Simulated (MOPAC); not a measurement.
**H2S2 (SMILES SS) at MNDOD**

Wanted: a geometry optimisation of H2S2. 

Program for the calculation: MOPAC 23.2.5.

14 further runs of the same task are left out: 14 set aside as unsound or not needed.

## 1. Starting point

The species is H2S2 (4 atoms), meant as a singlet with charge 0. SMILES: `SS`. All atoms were displaced at random from a relaxed shape. The run starts from this shape.

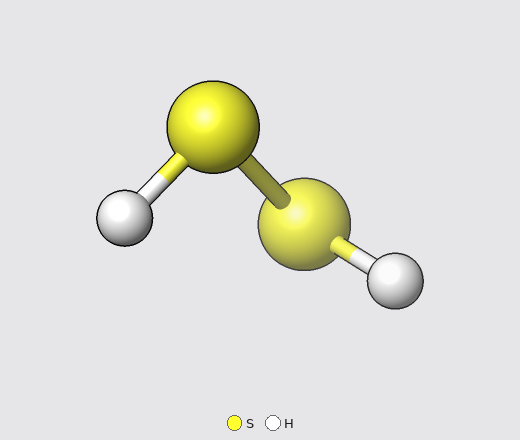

Viewed from a chosen angle; sulfur yellow, hydrogen white.

## 2. A geometry optimisation at MNDOD

Contents of h2s2.mop:

```
GRADIENTS DISP CYCLES=300 PRECISE CHARGE=0 GNORM=0.01 MNDOD AUX(PRECISION=9) THREADS=1
H2S2, MNDOD

S      0.798806    -0.780162     0.155899
S      0.067197     1.110134     0.092835
H     -0.212678    -1.366512     0.854885
H     -0.625433     1.009995    -1.091438
```

Run with:

```bash
$ mopac h2s2.mop
```

**Question.** What will come out? Wanted: total energy at the end; dipole moment; HOMO energy; LUMO energy; HOMO–LUMO gap; heat of formation.

Answer, from the run:

At MNDOD:

| quantity | value |
| --- | --- |
| total energy at the end | -14.89733 Eh |
| dipole moment | 1.31 D |
| HOMO energy | -9.49 eV |
| LUMO energy | 0.76 eV |
| HOMO–LUMO gap | 10.25 eV |
| heat of formation | 1.6 kcal/mol |

At the final geometry: Bond lengths: S1–S2 2.003 Å, S1–H3 1.343 Å, S2–H4 1.343 Å. Angles: S1–S2–H4 104.9°, S2–S1–H3 104.9°. The optimisation took 16 steps and changed the energy by -0.086 eV. The measured heat of formation at 298 K is 3.7 kcal/mol (CRC Handbook of Chemistry and Physics); the method is off by -2.1 kcal/mol.

**Sources of the measured values.**

CRC Handbook of Chemistry and Physics quotes, for the gas at 298.15 K: heat of formation 3.7 kcal/mol.

Timing: the MOPAC run behind this (4 atoms in its input) took 0.08 s (wall time) on one thread of Arm Neoverse N1. The host was shared, so the time is rough.
